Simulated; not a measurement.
# Run report: CH5AlBClO, molecular dynamics

The run: molecular dynamics of CH5AlBClO. Method and program: RKS revPBE-d3bjatm/def2-SVP.

The geometry comes from this level: PBE0-D4/def2-TZVP.

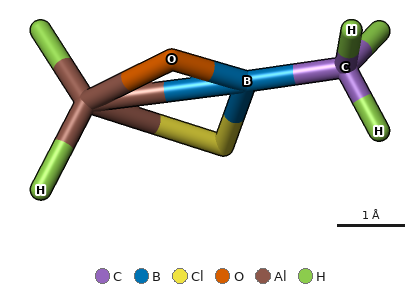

**Figure 1.** The starting structure (stick view, seen at a tilt). Sticks mark near contacts.

## Key numbers

- outcome: finished
- mean temperature over the second half: 255 K
- trajectory: 30 steps, 60 fs
- ensemble: nvt_langevin
- temperature in the input: 500 K
- time step: 2 fs
- potential energy (last step): −22951.8065 eV
- mean-field energy (last step): −22951.2983 eV
- dispersion energy (last step): −0.5081 eV
- SCF solution under orbital rotations (last step): stable
- largest force (length of the vector) (last step): 3.672 eV/Å
- dipole moment (last step): 2.07 D
- hardware: 4 threads of Arm Neoverse V2, 23 GiB of memory available, shared host
- wall time: 28 s (CPU time 1.7 min)
- peak memory: 0.47 GiB

## Notes

So short a trajectory is not equilibrated. The logged temperature at the start can lie below the typed one, since it is counted over all degrees of freedom. The temperature stays far from the 500 K of the thermostat over the second half: the run isn't equilibrated.

## Input file
```yaml
crystal:
  periodic: [false, false, false]
  atoms:
    - {symbol: C, position_ang: [-0.878842, -1.615084, 0.411367]}
    - {symbol: B, position_ang: [-0.194496, -0.275831, 0.045809]}
    - {symbol: Cl, position_ang: [1.588963, -0.013260, 0.729080]}
    - {symbol: O, position_ang: [-0.549589, 0.769336, -0.647239]}
    - {symbol: Al, position_ang: [0.841054, 1.903761, -0.587231]}
    - {symbol: H, position_ang: [-0.291892, -2.461342, 0.043555]}
    - {symbol: H, position_ang: [-0.947017, -1.731165, 1.496569]}
    - {symbol: H, position_ang: [-1.881757, -1.668859, -0.014221]}
    - {symbol: H, position_ang: [0.669413, 3.108062, 0.418135]}
    - {symbol: H, position_ang: [1.727265, 1.933284, -1.892724]}
basis:
  gaussian: {orbitals: def2-SVP}
hamiltonian: {xc: {name: revPBE}, dispersion: d3bjatm}
md: {timestep: 2 fs, n_steps: 30, ensemble: nvt_langevin, temperature: 500, initial_velocities: maxwell_boltzmann, friction: 0.01, seed: 167}
```

Launch command:
```bash
dft run in.yaml --threads 4 --pin off --events-out ev --progress --plain --max-ram 10444MiB
```

## Log
```
Functional definition: revPBE
  name "revPBE"
  cite "Zhang & Yang, Phys. Rev. Lett. 80, 890 (1998) doi:10.1103/PhysRevLett.80.890"
  cite "Perdew, Burke & Ernzerhof, Phys. Rev. Lett. 77, 3865 (1996) doi:10.1103/PhysRevLett.77.3865"
  parameter kappa = 1.245
  parameter beta = 0.06672455060314922
  exchange = pbe_x(kappa = kappa, mu = beta*pi^2/3)
  correlation = pbe_c(beta = beta)
1133 factors; their error is unknown
mean field evaluation 1: about -22940.4186 eV, gradient 7.2e1 eV
mean field evaluation 2: about -22899.3416 eV, gradient 1.5e2 eV
mean field evaluation 4: about -22951.4465 eV, gradient 1.0e1 eV
mean field evaluation 8: about -22951.6839 eV, gradient 1.9e-1 eV
mean field evaluation 16: about -22951.6356 eV, gradient 1.2e-4 eV
mean field -22951.63559696 eV, -843.4570510108 hartree, gradient 1.5e-5 eV, S^2 0.000000; 0 other end points of the search recorded, 0 dependent functions left out
the calculation of the forces begins
reference -22951.63565055 eV, -843.4570529801 hartree; 27, 27 occupied and 76, 76 virtual orbitals, 1133 factors
md step     0: t =     0.00 fs  T =   450.0 K  F+E_penalty+E_count = -22952.15879665 eV  E_kin = 0.581670 eV  (27 SCF iters)
these checks for a lower state are left out or cut short: starts, cluster_reference, orbital_swaps, neighbouring_geometries, increment
1133 factors; their error is unknown
mean field -22951.28065517 eV, -843.4440071406 hartree, gradient 1.9e-5 eV, S^2 0.000000; 0 other end points of the search recorded, 0 dependent functions left out
the calculation of the forces begins
reference -22951.28070849 eV, -843.4440091001 hartree; 27, 27 occupied and 76, 76 virtual orbitals, 1133 factors
md step     1: t =     2.00 fs  T =   303.1 K  F+E_penalty+E_count = -22951.80260169 eV  E_kin = 0.391810 eV  (28 SCF iters, 5 dispersion substeps)
[... from here on the SCF iterations and repeated set-up lines of each step are left out, up to the last step ...]
md step     2: t =     4.00 fs  T =   330.5 K  F+E_penalty+E_count = -22951.96690962 eV  E_kin = 0.427147 eV  (29 SCF iters, 5 dispersion substeps)
md step     3: t =     6.00 fs  T =   276.2 K  F+E_penalty+E_count = -22951.88028605 eV  E_kin = 0.357005 eV  (29 SCF iters, 5 dispersion substeps)
md step     4: t =     8.00 fs  T =   171.7 K  F+E_penalty+E_count = -22951.65354540 eV  E_kin = 0.221964 eV  (29 SCF iters, 5 dispersion substeps)
md step     5: t =    10.00 fs  T =   419.7 K  F+E_penalty+E_count = -22952.01846291 eV  E_kin = 0.542474 eV  (29 SCF iters, 5 dispersion substeps)
md step     6: t =    12.00 fs  T =   233.0 K  F+E_penalty+E_count = -22951.61632569 eV  E_kin = 0.301188 eV  (29 SCF iters, 5 dispersion substeps)
md step     7: t =    14.00 fs  T =   297.9 K  F+E_penalty+E_count = -22951.84042089 eV  E_kin = 0.385006 eV  (29 SCF iters, 5 dispersion substeps)
md step     8: t =    16.00 fs  T =   317.8 K  F+E_penalty+E_count = -22951.82918361 eV  E_kin = 0.410821 eV  (28 SCF iters, 5 dispersion substeps)
md step     9: t =    18.00 fs  T =   236.0 K  F+E_penalty+E_count = -22951.66684210 eV  E_kin = 0.305087 eV  (29 SCF iters, 5 dispersion substeps)
md step    10: t =    20.00 fs  T =   387.6 K  F+E_penalty+E_count = -22952.00372336 eV  E_kin = 0.500965 eV  (29 SCF iters, 5 dispersion substeps)
md step    11: t =    22.00 fs  T =   245.7 K  F+E_penalty+E_count = -22951.72625258 eV  E_kin = 0.317598 eV  (28 SCF iters, 5 dispersion substeps)
md step    12: t =    24.00 fs  T =   293.1 K  F+E_penalty+E_count = -22951.91393297 eV  E_kin = 0.378853 eV  (30 SCF iters, 5 dispersion substeps)
md step    13: t =    26.00 fs  T =   336.1 K  F+E_penalty+E_count = -22951.93265715 eV  E_kin = 0.434410 eV  (27 SCF iters, 5 dispersion substeps)
md step    14: t =    28.00 fs  T =   156.7 K  F+E_penalty+E_count = -22951.69048212 eV  E_kin = 0.202565 eV  (29 SCF iters, 5 dispersion substeps)
md step    15: t =    30.00 fs  T =   311.8 K  F+E_penalty+E_count = -22952.01106582 eV  E_kin = 0.402971 eV  (29 SCF iters, 5 dispersion substeps)
md step    16: t =    32.00 fs  T =   209.9 K  F+E_penalty+E_count = -22951.84276214 eV  E_kin = 0.271281 eV  (28 SCF iters, 5 dispersion substeps)
md step    17: t =    34.00 fs  T =   231.2 K  F+E_penalty+E_count = -22951.79869643 eV  E_kin = 0.298804 eV  (29 SCF iters, 5 dispersion substeps)
md step    18: t =    36.00 fs  T =   340.5 K  F+E_penalty+E_count = -22951.98733044 eV  E_kin = 0.440122 eV  (28 SCF iters, 5 dispersion substeps)
md step    19: t =    38.00 fs  T =   141.2 K  F+E_penalty+E_count = -22951.69663944 eV  E_kin = 0.182492 eV  (29 SCF iters, 5 dispersion substeps)
md step    20: t =    40.00 fs  T =   242.0 K  F+E_penalty+E_count = -22951.86597862 eV  E_kin = 0.312837 eV  (29 SCF iters, 5 dispersion substeps)
md step    21: t =    42.00 fs  T =   287.5 K  F+E_penalty+E_count = -22951.98633649 eV  E_kin = 0.371651 eV  (28 SCF iters, 5 dispersion substeps)
md step    22: t =    44.00 fs  T =   164.3 K  F+E_penalty+E_count = -22951.73413751 eV  E_kin = 0.212359 eV  (29 SCF iters, 5 dispersion substeps)
md step    23: t =    46.00 fs  T =   326.7 K  F+E_penalty+E_count = -22952.03472464 eV  E_kin = 0.422342 eV  (28 SCF iters, 5 dispersion substeps)
md step    24: t =    48.00 fs  T =   175.8 K  F+E_penalty+E_count = -22951.73512707 eV  E_kin = 0.227255 eV  (28 SCF iters, 5 dispersion substeps)
md step    25: t =    50.00 fs  T =   249.3 K  F+E_penalty+E_count = -22951.87929738 eV  E_kin = 0.322257 eV  (29 SCF iters, 5 dispersion substeps)
md step    26: t =    52.00 fs  T =   362.6 K  F+E_penalty+E_count = -22952.07255884 eV  E_kin = 0.468673 eV  (29 SCF iters, 5 dispersion substeps)
md step    27: t =    54.00 fs  T =   224.0 K  F+E_penalty+E_count = -22951.73276057 eV  E_kin = 0.289544 eV  (29 SCF iters, 5 dispersion substeps)
md step    28: t =    56.00 fs  T =   377.3 K  F+E_penalty+E_count = -22952.08298200 eV  E_kin = 0.487679 eV  (28 SCF iters, 5 dispersion substeps)
md step    29: t =    58.00 fs  T =   195.6 K  F+E_penalty+E_count = -22951.76921421 eV  E_kin = 0.252819 eV  (29 SCF iters, 5 dispersion substeps)
these checks for a lower state are left out or cut short: starts, cluster_reference, orbital_swaps, neighbouring_geometries, increment
1133 factors; their error is unknown
mean field -22951.29828480 eV, -843.4446550176 hartree, gradient 2.1e-5 eV, S^2 0.000000; 0 other end points of the search recorded, 0 dependent functions left out
the calculation of the forces begins
reference -22951.29833906 eV, -843.4446570117 hartree; 27, 27 occupied and 76, 76 virtual orbitals, 1133 factors
1133 factors; their error is unknown
mean field evaluation 256: about -22951.3452 eV, gradient 1.1e0 eV
mean field -22951.29828480 eV, -843.4446550176 hartree, gradient 2.1e-5 eV, S^2 0.000000; 1 other end points of the search recorded, 0 dependent functions left out
the calculation of the forces begins
reference -22951.29833906 eV, -843.4446570117 hartree; 27, 27 occupied and 76, 76 virtual orbitals, 1133 factors
md step    30: t =    60.00 fs  T =   238.5 K  F+E_penalty+E_count = -22951.80640158 eV  E_kin = 0.308279 eV  (29 SCF iters, 5 dispersion substeps)
```

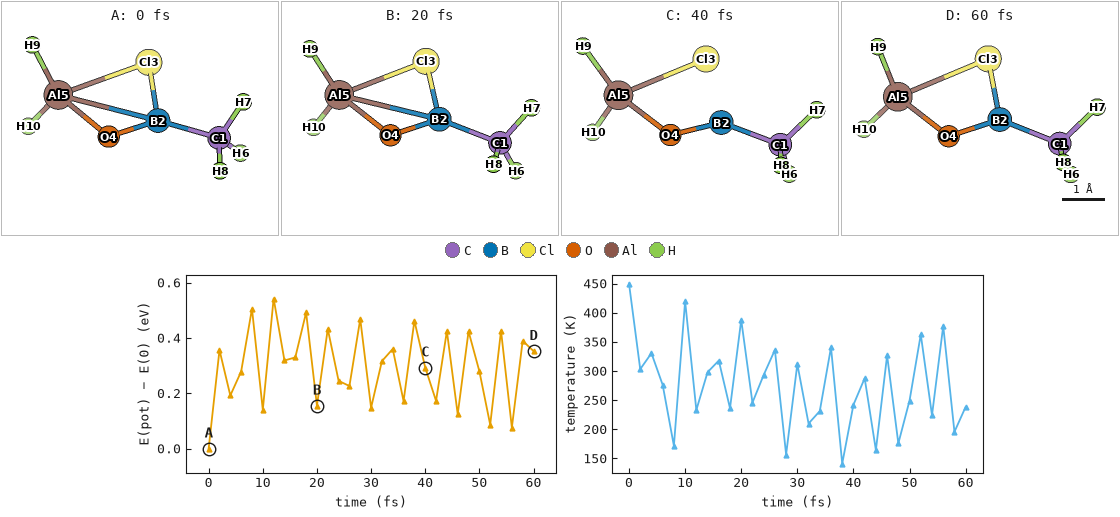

**Figure 2.** Frames of the molecular dynamics (ball-and-stick, seen at a tilt) above the curves, on which the letters mark them. The trajectory kept here has 31 frames over 60 fs. The temperature starts at 450 K, ranges from 141 to 450 K and averages 255 K over the second half. The potential energy ends 0.352 eV above its first value. After an unweighted best fit of the last frame on the first, the root-mean-square displacement is 0.23 Å, and H7 has moved furthest (0.38 Å).

```
Total energy: -22951.80645584 eV, -843.4633299591 hartree
Atom 0 at    -0.858107    -1.615185     0.393862 Å, force     1.472041    -1.222252     3.133900 eV/Å
Atom 1 at    -0.166886    -0.228331     0.179170 Å, force    -0.415217     1.519254    -1.204186 eV/Å
Atom 2 at     1.680268     0.134785     0.922005 Å, force    -0.595735    -0.275342    -0.332579 eV/Å
Atom 3 at    -0.546847     0.837537    -0.574149 Å, force     0.719316    -1.757101     0.986921 eV/Å
Atom 4 at     0.910612     1.957234    -0.573353 Å, force    -0.350236     0.254490     0.482645 eV/Å
Atom 5 at    -0.444439    -2.343562    -0.334105 Å, force    -0.084815    -0.012082    -0.087207 eV/Å
Atom 6 at    -0.602023    -2.115358     1.508176 Å, force    -0.554520     1.250203    -2.603531 eV/Å
Atom 7 at    -1.944553    -1.562017     0.314291 Å, force    -0.506493     0.085783    -0.221283 eV/Å
Atom 8 at     0.562560     3.084869     0.491277 Å, force     0.213713     0.249834    -0.061166 eV/Å
Atom 9 at     1.774970     2.069123    -1.893004 Å, force     0.101946    -0.092788    -0.093514 eV/Å
Dipole moment:    -0.063469    -0.422522     0.055679 e Å
```

## Trajectory as extended XYZ (Å, eV, eV/Å), 10 of the 31 frames kept, from step=0 to step=30
```
10
Properties=species:S:1:pos:R:3:forces:R:3 step=0 time_fs=0.0 energy=-22952.15880 temperature=450.0
C    -0.8788   -1.6151    0.4114    0.0401   0.1387  -0.0508
B    -0.1945   -0.2758    0.0458    0.0744  -0.4020   0.2382
Cl    1.5890   -0.0133    0.7291    0.4676  -0.1382   0.2840
O    -0.5496    0.7693   -0.6472   -0.9144   0.1901  -0.5147
Al    0.8411    1.9038   -0.5872    0.5150   0.5583  -0.0479
H    -0.2919   -2.4613    0.0436    0.2978  -0.4278  -0.1794
H    -0.9470   -1.7312    1.4966   -0.0301  -0.0630   0.5469
H    -1.8818   -1.6689   -0.0142   -0.5179  -0.0260  -0.2209
H     0.6694    3.1081    0.4181   -0.0383   0.1649   0.1298
H     1.7273    1.9333   -1.8927    0.1058   0.0051  -0.1853
10
Properties=species:S:1:pos:R:3:forces:R:3 step=3 time_fs=6.0 energy=-22951.88029 temperature=276.2
C    -0.8786   -1.6033    0.3724   -0.5673  -1.6856   1.9806
B    -0.1517   -0.2705    0.0683   -0.8188  -0.4491   0.2627
Cl    1.5788    0.0096    0.7290    0.9875  -0.2620   0.5813
O    -0.5641    0.7624   -0.6196   -0.4029   0.3469  -0.5777
Al    0.8586    1.8854   -0.5794    0.2261   1.1016  -0.3596
H    -0.3331   -2.4427   -0.1079    0.2940  -0.0704   0.0713
H    -0.9688   -1.9514    1.5453    0.1615   0.9996  -2.5516
H    -1.8762   -1.6479   -0.1317    0.1175   0.2685   0.4524
H     0.5550    3.1429    0.4025    0.2145  -0.2542  -0.2119
H     1.7867    1.8982   -1.9156   -0.2121   0.0047   0.3524
10
Properties=species:S:1:pos:R:3:forces:R:3 step=7 time_fs=14.0 energy=-22951.84042 temperature=297.9
C    -0.8905   -1.6426    0.3456   -1.3204   0.3016  -1.7909
B    -0.1196   -0.2975    0.0758   -1.8469   0.6287  -0.5737
Cl    1.5833    0.0537    0.7344    1.1137  -0.5291   0.7597
O    -0.5867    0.7663   -0.6073    0.6103  -0.9031   0.2992
Al    0.8730    1.8815   -0.5776   -0.5962   0.5772  -0.2617
H    -0.3664   -2.4656   -0.2267   -0.5118   0.3681   0.0371
H    -0.9163   -2.0145    1.3683   -0.1374   0.0481   0.7059
H    -2.0031   -1.4372   -0.0899    2.2758  -0.7558   0.9346
H     0.5307    3.1281    0.3285    0.1785   0.2234   0.1503
H     1.7871    1.8300   -1.8515    0.2343   0.0408  -0.2606
10
Properties=species:S:1:pos:R:3:forces:R:3 step=10 time_fs=20.0 energy=-22952.00372 temperature=387.6
C    -0.9026   -1.6712    0.3117    1.3001   0.8130   1.8289
B    -0.1456   -0.2908    0.0763   -1.1989  -0.0147  -0.4510
Cl    1.5988    0.0876    0.7475    0.6770  -0.6223   0.6189
O    -0.5967    0.7703   -0.5874    0.4841  -0.3431   0.0601
Al    0.8834    1.8914   -0.5817   -0.4985   0.5834  -0.2194
H    -0.5029   -2.4575   -0.3280    0.1133  -0.5299  -0.2856
H    -0.8829   -1.9950    1.4065    0.2061   0.1150  -0.9595
H    -1.9235   -1.4343    0.0854   -1.2459  -0.0307  -0.5085
H     0.5656    3.1672    0.3350    0.1903  -0.0355  -0.0770
H     1.8163    1.8107   -1.8720   -0.0277   0.0648  -0.0069
10
Properties=species:S:1:pos:R:3:forces:R:3 step=13 time_fs=26.0 energy=-22951.93266 temperature=336.1
C    -0.9028   -1.6732    0.2995   -0.2888  -0.0288   2.4588
B    -0.1965   -0.2754    0.0797   -0.1902  -0.9307  -0.0681
Cl    1.6175    0.1175    0.7716    0.1982  -0.5859   0.4340
O    -0.5941    0.7674   -0.5803   -0.0940   0.8304  -0.5276
Al    0.8875    1.9032   -0.5892   -0.5137   0.5910   0.2779
H    -0.6126   -2.4689   -0.4150    0.3270  -0.0219   0.1926
H    -0.7724   -2.0291    1.4500   -0.1818   0.4376  -2.4208
H    -2.0040   -1.5001    0.1300    0.5014  -0.0422   0.1411
H     0.6032    3.2211    0.3266    0.1638  -0.3210  -0.2772
H     1.7848    1.7897   -1.8805    0.0781   0.0713  -0.2109
10
Properties=species:S:1:pos:R:3:forces:R:3 step=17 time_fs=34.0 energy=-22951.79870 temperature=231.2
C    -0.9066   -1.6609    0.3063   -2.9440   0.3750  -3.1896
B    -0.2441   -0.2925    0.0836    0.3360   0.6352  -0.4124
Cl    1.6358    0.1380    0.8083   -0.1680  -0.5761   0.2430
O    -0.5820    0.7752   -0.5777   -0.2248   0.4481  -0.2527
Al    0.8826    1.9240   -0.5745    0.1704  -0.3527  -0.6196
H    -0.5700   -2.4352   -0.4366   -0.0058   0.4704   0.1098
H    -0.6888   -2.0565    1.2227    0.5608  -1.4037   3.2940
H    -2.1135   -1.5863    0.1616    2.5643   0.0006   0.3567
H     0.7183    3.2327    0.2614   -0.0999   0.3310   0.2571
H     1.7543    1.7974   -1.9320   -0.1889   0.0720   0.2138
10
Properties=species:S:1:pos:R:3:forces:R:3 step=20 time_fs=40.0 energy=-22951.86598 temperature=242.0
C    -0.9294   -1.6567    0.3122    3.1099  -1.7477   2.5583
B    -0.2671   -0.3000    0.0850    0.6682   1.6749  -0.1976
Cl    1.6450    0.1476    0.8398   -0.3499  -0.4836   0.0397
O    -0.5699    0.7920   -0.5787   -0.2966  -0.3212   0.0680
Al    0.8829    1.9392   -0.5729    0.1538   0.3230   0.1409
H    -0.4560   -2.3338   -0.4300   -0.1957  -0.1382  -0.1520
H    -0.6424   -2.1693    1.3678   -0.8057   1.1621  -2.0248
H    -1.9622   -1.5744    0.1479   -2.1753  -0.0539  -0.2437
H     0.7598    3.3247    0.2752   -0.0847  -0.4220  -0.1576
H     1.7238    1.8348   -1.9229   -0.0240   0.0066  -0.0312
10
Properties=species:S:1:pos:R:3:forces:R:3 step=23 time_fs=46.0 energy=-22952.03473 temperature=326.7
C    -0.9028   -1.6624    0.3437    0.3134  -0.2863   0.6077
B    -0.2640   -0.2634    0.0840    0.5739  -0.7324   1.1644
Cl    1.6554    0.1505    0.8717   -0.3861  -0.2632  -0.1411
O    -0.5706    0.7900   -0.5682   -0.4915   1.2575  -0.9512
Al    0.8901    1.9493   -0.5690    0.0554   0.0290   0.3948
H    -0.4336   -2.2649   -0.4743   -0.1106  -0.3106   0.3265
H    -0.7040   -2.1450    1.3744   -0.2313   0.5901  -1.3673
H    -1.9934   -1.5931    0.1015    0.3100  -0.0924   0.2512
H     0.7238    3.2799    0.3149   -0.0828  -0.1666  -0.0821
H     1.7371    1.8737   -1.8986    0.0494  -0.0251  -0.2028
10
Properties=species:S:1:pos:R:3:forces:R:3 step=27 time_fs=54.0 energy=-22951.73276 temperature=224.0
C    -0.8721   -1.6440    0.3922   -1.8919   2.2131  -5.8964
B    -0.2170   -0.2391    0.1418   -0.1247   0.3478  -0.1404
Cl    1.6697    0.1443    0.9070   -0.5544  -0.2858  -0.2855
O    -0.5576    0.8149   -0.5678    0.1783  -0.4216   0.0509
Al    0.9013    1.9535   -0.5735    0.0758   0.0379   0.0660
H    -0.4545   -2.3123   -0.4101    0.0446   0.1080   0.3650
H    -0.7270   -2.0539    1.2688    1.1357  -2.5233   5.3978
H    -2.0066   -1.6652    0.1765    1.2483   0.4233   0.2257
H     0.6367    3.1484    0.4319    0.0562   0.1950  -0.0130
H     1.7742    2.0074   -1.9305   -0.1679  -0.0944   0.2300
10
Properties=species:S:1:pos:R:3:forces:R:3 step=30 time_fs=60.0 energy=-22951.80640 temperature=238.5
C    -0.8581   -1.6152    0.3939    1.4720  -1.2223   3.1339
B    -0.1669   -0.2283    0.1792   -0.4152   1.5193  -1.2042
Cl    1.6803    0.1348    0.9220   -0.5957  -0.2753  -0.3326
O    -0.5468    0.8375   -0.5741    0.7193  -1.7571   0.9869
Al    0.9106    1.9572   -0.5734   -0.3502   0.2545   0.4826
H    -0.4444   -2.3436   -0.3341   -0.0848  -0.0121  -0.0872
H    -0.6020   -2.1154    1.5082   -0.5545   1.2502  -2.6035
H    -1.9446   -1.5620    0.3143   -0.5065   0.0858  -0.2213
H     0.5626    3.0849    0.4913    0.2137   0.2498  -0.0612
H     1.7750    2.0691   -1.8930    0.1019  -0.0928  -0.0935
```
